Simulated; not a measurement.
# ZrMnP seen along its three axes

ZrMnP (space group Pnma, No. 62); a = 6.368 Å, b = 3.601 Å and c = 7.397 Å. Cell and atoms were relaxed with PBEsol.

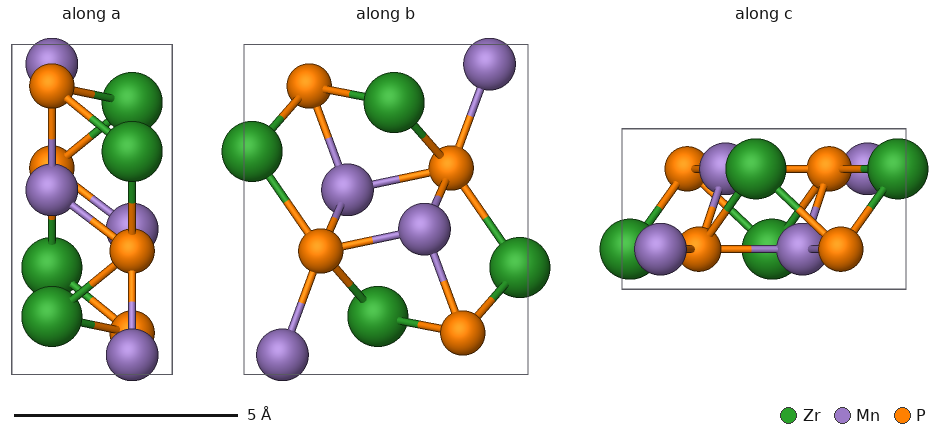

All three outlines are rectangles: b and c (3.60 by 7.40 Å) down a, a and c (6.37 by 7.40 Å) down b and a and b (6.37 by 3.60 Å) down c.

The run (cell relaxation, PBEsol, spin-polarised, ZrMnP, 12 atoms, k-mesh 6×8×4, cutoff 420 eV) took 2.5 min on 8 threads of Arm Neoverse V2, shared host.
